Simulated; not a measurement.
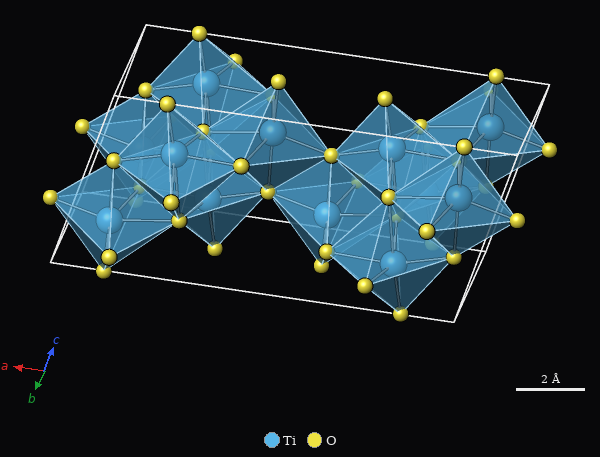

Figure 1. The input geometry (polyhedral view of the cell 2 times as large as that of the calculation, set on its symmetry axes, seen at an oblique angle; polyhedra are completed across the faces of the cell).

**Single-point calculation of TiO₂**

- system: TiO₂ (12 atoms in the cell)
- method: DFT, PBE, plane waves, PAW, no spin polarisation

The structure derives from a Materials Project entry.

### The input
```yaml
crystal:
  lattice:
    - [6.1346827775, -1.8776852794, -0.0063974592]
    - [6.1346827775, 1.8776852794, -0.0063974592]
    - [-1.9289850273, 0.0, 6.3378345563]
  atoms:
    - { symbol: Ti, position: [0.8060923916, 0.8060923916, 0.7189147203] }
    - { symbol: Ti, position: [0.1006051649, 0.1006051649, 0.7101762762] }
    - { symbol: Ti, position: [0.1939076084, 0.1939076084, 0.2810852797] }
    - { symbol: Ti, position: [0.8993948351, 0.8993948351, 0.2898237238] }
    - { symbol: O, position: [0.0580574352, 0.0580574352, 0.3696829382] }
    - { symbol: O, position: [0.6386847755, 0.6386847755, 0.7067759921] }
    - { symbol: O, position: [0.1325495714, 0.1325495714, 0.0033792938] }
    - { symbol: O, position: [0.9419425648, 0.9419425648, 0.6303170618] }
    - { symbol: O, position: [0.7355805348, 0.7355805348, 0.345252] }
    - { symbol: O, position: [0.8674504286, 0.8674504286, 0.9966207062] }
    - { symbol: O, position: [0.2644194652, 0.2644194652, 0.654748] }
    - { symbol: O, position: [0.3613152245, 0.3613152245, 0.2932240079] }
basis:
  ecutwfc: 420
  ecutrho_ratio: 8
kpoints:
  mp_grid: { grid: [6, 6, 4] }
hamiltonian:
  xc: pbe
scf:
  occupations: { method: gaussian, width: 0.02 }
output:
  forces: true
  eigenvalues: true
  stress: true
```

Hardware: 4 threads of Arm Neoverse V2, 24 GiB of memory available, shared host.

Launch command:
```bash
dft run input.yaml --threads 4 --pin off --max-ram 10240MiB --backend cpu --events-out ev --progress --plain --runs-dir out
```

### What the program printed
```
Engine: dft, aarch64-unknown-linux-gnu
Pseudopotentials: kind: paw
Pseudopotential: Ti, paw, valence charge 12, recommended cutoff 420 eV (normal), Ti.paw
Pseudopotential: O, paw, valence charge 6, recommended cutoff 420 eV (normal), O.paw
Functional definition: PBE
  parameter kappa = 0.804
  parameter beta = 0.06672455060314922
  exchange = pbe_x(kappa = kappa, mu = beta*pi^2/3)
  correlation = pbe_c(beta = beta)
Crystal: 12 atoms, lattice volume = 145.965 Å³
Basis set: ecut = 420 eV, 2851 PW (Γ), exchange–correlation on 128×128×128 points (8 copies of the dense FFT grid, shifted against one another)
Bands: 60, of which v1, the nominal top of the filled ones, is band 48 counted from 1 (47 counted from 0)
Symmetry: 4 space group operations
Space group: C2/m (ITA 12), of the structure as read, at distance tolerance 5.3e-5 Å
k-points: 47 of 144
Non-local potential: Ti, projectors of the file, l = 0: 3, l = 1: 2, l = 2: 3, l = 3: 1
Non-local potential: O, projectors of the file, l = 0: 2, l = 1: 2, l = 2: 1
PAW form: soft (Blöchl's): semilocal exchange-correlation on the pseudo side does not see the compensation charge
PAW one-centre angular grid: Ti, 590 points (default); XC on 64 Gauss nodes
PAW one-centre angular grid: O, 110 points (default); XC on 64 Gauss nodes
Initial density: superposition of atomic densities (neutral atoms: chi_scale 0, normalization atom), corrected by the library's trained network
Initial wavefunctions: pseudopotential atomic-orbital guess
Functional: x = pbe(κ = 0.804, μ = 0.2195149727645171), c = pbe(β = 0.06672455060314922)
SCF iter   1: F=—  HF=-14555.077298 eV  |F-HF|=—  |Δ(HF+E_count)|=         —  Δρ=4.71e-3  dr2=2.77e-2  ethr=1.77e-3  ⟨swp⟩=5.0  Hψ=10539  notcnv=0
preconditioner: auto → Resta (q_TF=auto, 2.544 Å⁻¹)  ε∞=7.5  [insulator: Δε(μ)=2.717 eV  Ē_g=9.641 eV  σ=0.020 eV  W_gap=1.00  n_scr=44 (ndim 8)  ℏωp=24.6 eV  f_vac=0.128  D(μ)=0.00/eV (n_scr^D=0)  ε∞_Penn≈7.5]
SCF iter   2: F=—  HF=-14555.075698 eV  |F-HF|=—  |Δ(HF+E_count)|=   1.60e-3  Δρ=2.75e-3  dr2=7.36e-3  ethr=2.88e-5  ⟨swp⟩=2.1  Hψ=4569  notcnv=0  defer=251
SCF iter   3: F=—  HF=-14555.075130 eV  |F-HF|=—  |Δ(HF+E_count)|=   5.68e-4  Δρ=1.32e-3  dr2=2.18e-3  ethr=7.67e-6  ⟨swp⟩=2.0  Hψ=4099  notcnv=0  defer=110
automatic band count: iteration 3 solves 57 bands in place of 60: the levels show a gap, and the empty bands left out lie too high to hold charge; the band table lists the bands solved (type scf.n_extra_bands for more)
SCF iter   4: F=—  HF=-14555.075264 eV  |F-HF|=—  |Δ(HF+E_count)|=   1.34e-4  Δρ=5.93e-4  dr2=5.97e-4  ethr=2.27e-6  ⟨swp⟩=2.6  Hψ=3603  notcnv=0  defer=110
SCF iter   5: F=—  HF=-14555.075283 eV  |F-HF|=—  |Δ(HF+E_count)|=   1.94e-5  Δρ=1.93e-4  dr2=1.10e-4  ethr=6.22e-7  ⟨swp⟩=2.0  Hψ=3695  notcnv=0  defer=110
SCF iter   6: F=—  HF=-14555.075296 eV  |F-HF|=—  |Δ(HF+E_count)|=   1.30e-5  Δρ=6.18e-5  dr2=1.46e-5  ethr=1.15e-7  ⟨swp⟩=2.0  Hψ=3682  notcnv=0  defer=110
SCF iter   7: F=—  HF=-14555.075261 eV  |F-HF|=—  |Δ(HF+E_count)|=   3.51e-5  Δρ=4.60e-5  dr2=3.29e-6  ethr=1.52e-8  ⟨swp⟩=2.0  Hψ=3697  notcnv=0  defer=110
SCF iter   8: F=—  HF=-14555.075263 eV  |F-HF|=—  |Δ(HF+E_count)|=   1.91e-6  Δρ=2.21e-5  dr2=9.12e-7  ethr=3.43e-9  ⟨swp⟩=2.0  Hψ=3923  notcnv=0  defer=110
SCF iter   9: F=—  HF=-14555.075264 eV  |F-HF|=—  |Δ(HF+E_count)|=   3.94e-7  Δρ=7.62e-6  dr2=1.37e-7  ethr=9.50e-10  ⟨swp⟩=2.0  Hψ=3697  notcnv=0  defer=110
SCF iter  10: F=-14555.075264 eV  HF=-14555.075264 eV  |F-HF|=1.29e-8  |Δ(HF+E_count)|=   9.45e-8  Δρ=4.52e-6  dr2=3.51e-8  ethr=1.04e-10  ⟨swp⟩=8.9  Hψ=9752  notcnv=0
SCF 1 converged in 10 iterations: F = -14555.075264 eV  dr2 = 3.51e-8
  greatest PAW one-centre occupation: 0.999 electrons in one spin orbital (limit 2), on the Ti atom at site 3 (counted from 0), in its partial waves of l = 0
```

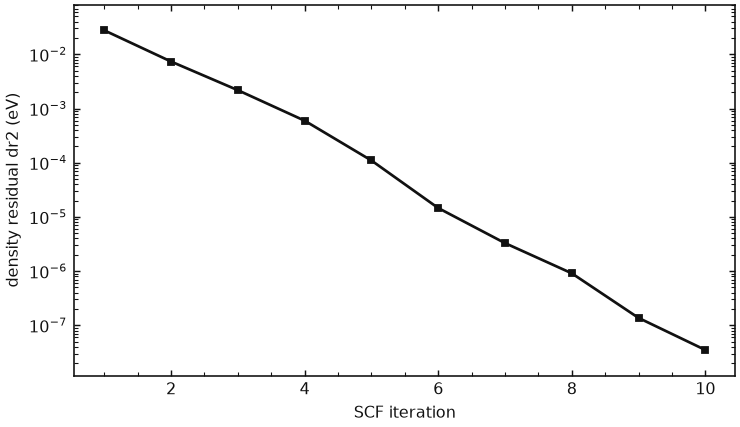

Figure 2. Convergence of the self-consistent field: density residual dr2 against the SCF iteration. The residual falls at every step.

```
SCF converged after 10 iterations
Free energy (F): -14555.075264 eV
Harris-Foulkes:  -14555.075264 eV  (|F-HF|=1.29e-8)
Internal energy: -14555.075264 eV  (E = F + TS)
E sigma→0 (E₀):  -14555.075264 eV
Fermi energy:    7.595114 eV
--- Per-component energies (eV) ---
  E_band       = -991.810477
  E_kinetic    = 2489.451457
  E_local      = -7939.815459  (includes V_loc(G=0)·N_el)
  E_nonlocal   = 394.339113
  E_hartree    = 3131.031604
  E_xc         = -983.459046
  E_vxc        = -1245.161211  (∫ρ·V_xc dr)
  E_paw        = -5444.564635  (= ΣΔE_a)
  E_vpaw       = -952.688513  (= ΣTr[D̂ρ^β])
  E_aug_tail   = 0.001115  (compensation charges beyond the density's cutoff)
  E_ewald      = -6202.059412
  E_smearing   = -0.000000  (= −TS)
  E_closure    = 0.000000  (closes the sum)
  Σ components = -14555.075264   (vs F -14555.075264, Δ=0.00e0)
--- Forces (eV/Å), atoms counted from 1 ---
  atom   1  Ti    -0.00128410     0.00000000     0.00177634
  atom   2  Ti     0.00055930    -0.00000000     0.00309947
  atom   3  Ti     0.00128410    -0.00000000    -0.00177634
  atom   4  Ti    -0.00055930     0.00000000    -0.00309947
  atom   5  O     -0.00338168    -0.00000000     0.00160999
  atom   6  O     -0.00101860     0.00000000    -0.00073619
  atom   7  O      0.00159926     0.00000000    -0.00175257
  atom   8  O      0.00338168     0.00000000    -0.00160999
  atom   9  O      0.00218454     0.00000000    -0.00064126
  atom  10  O     -0.00159926     0.00000000     0.00175257
  atom  11  O     -0.00218454    -0.00000000     0.00064126
  atom  12  O      0.00101860    -0.00000000     0.00073619
  max |Σ_I F_I| component: 5.42e-19 eV/Å
--- Stress (GPa, compression-positive) ---
        0.008897       0.000000      -0.002458
        0.000000       0.003010      -0.000000
       -0.002458      -0.000000      -0.009077
  P = ⅓ Tr σ = 0.0009 GPa (0.009 kbar)
--- Band table (eV; the first three rows and the last of 47) ---
  k-point 0: bands = ["-49.8873", "-49.8761", "-49.7666", "-49.7608", "-26.3042", "-26.2507", "-26.2238", "-26.1522", "-26.0973", "-26.0955", "-26.0874", "-26.0598", "-25.9953", "-25.9879", "-25.9838", "-25.9721", "-11.1610", "-10.4769", "-10.0689", "-9.9261", "-9.8794", "-9.8025", "-9.5762", "-9.4850", "2.1037", "2.1722", "2.4031", "2.4587", "2.7813", "2.9731", "3.0304", "3.1564", "3.3806", "3.7000", "4.2459", "4.3282", "4.4335", "4.8966", "4.8979", "4.9002", "4.9574", "5.0684", "5.3376", "5.3421", "5.4589", "5.4867", "5.8722", "6.0257", "8.9795", "9.3386", "9.5567", "9.5712", "9.6153", "10.0953", "10.5994", "10.7505", "10.8787"]
  k-point 1: bands = ["-49.8871", "-49.8762", "-49.7668", "-49.7607", "-26.3012", "-26.2513", "-26.2075", "-26.1522", "-26.0983", "-26.0942", "-26.0932", "-26.0736", "-25.9968", "-25.9890", "-25.9819", "-25.9713", "-11.1133", "-10.5000", "-10.1161", "-9.9239", "-9.8574", "-9.7993", "-9.5961", "-9.4750", "2.1126", "2.1573", "2.3228", "2.3954", "2.8865", "3.0287", "3.0656", "3.2896", "3.4158", "3.4870", "4.3099", "4.4822", "4.4861", "4.6981", "4.7862", "4.9500", "5.0633", "5.1318", "5.2111", "5.3367", "5.5186", "5.5481", "5.8104", "5.8806", "9.0298", "9.3740", "9.5520", "9.5774", "9.6544", "10.0365", "10.4888", "10.7344", "10.7909"]
  k-point 2: bands = ["-49.8869", "-49.8764", "-49.7669", "-49.7606", "-26.3008", "-26.2515", "-26.1626", "-26.1475", "-26.1472", "-26.0989", "-26.0933", "-26.0705", "-25.9981", "-25.9900", "-25.9804", "-25.9706", "-11.0590", "-10.5296", "-10.1510", "-9.9320", "-9.8404", "-9.7963", "-9.6125", "-9.4653", "2.0781", "2.1543", "2.2662", "2.3876", "2.9417", "3.0270", "3.1112", "3.2679", "3.6024", "3.6718", "4.0156", "4.3717", "4.5616", "4.6383", "4.7467", "4.9260", "5.0398", "5.2525", "5.3251", "5.4554", "5.5206", "5.5681", "5.6358", "5.7969", "9.0995", "9.3582", "9.5401", "9.6400", "9.6562", "9.9482", "10.5380", "10.5757", "10.7710"]
  k-point 46: bands = ["-49.8862", "-49.8765", "-49.7672", "-49.7609", "-26.2720", "-26.2046", "-26.1754", "-26.1507", "-26.1191", "-26.1023", "-26.0923", "-26.0908", "-26.0322", "-26.0179", "-25.9893", "-25.9688", "-10.8543", "-10.5866", "-10.0914", "-10.0455", "-9.9383", "-9.7996", "-9.5552", "-9.5392", "2.2325", "2.2502", "2.4295", "2.5364", "2.6237", "2.8429", "2.8912", "3.4821", "3.5946", "3.7813", "4.2361", "4.3258", "4.4224", "4.4919", "4.7839", "5.0113", "5.0258", "5.0276", "5.0989", "5.1502", "5.4016", "5.8137", "5.9993", "6.0108", "9.2456", "9.3471", "9.5093", "9.6618", "9.6790", "9.8018", "10.5323", "10.7091", "10.8151"]
```

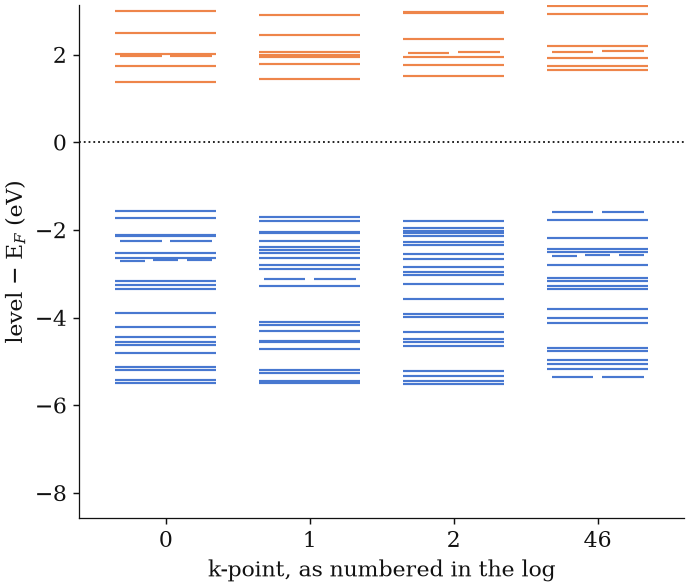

Figure 3. Kohn–Sham levels near the Fermi level (dotted) at the few k-points that the log prints; levels within 0.02 eV of each other stand side by side. Among these points the highest filled and lowest empty levels are 2.95 eV apart; the gap on the full mesh, 2.77 eV, has an edge at a point that isn't printed.

### Results in brief

```csv
quantity,value
outcome,converged
space group (tolerance 0.01 Å),C2/m (12)
electrons treated,96
free energy,−14555.0753 eV
Fermi energy,7.595 eV
gap on the k-point mesh,2.77 eV
pressure,0.00 GPa
largest force (length of the vector),0.004 eV/Å
wall time,7.1 s (CPU time 27 s)
peak memory,0.85 GiB
```

### Notes

Settings chosen away from the usual ones: basis.ecutrho_ratio set to 8.
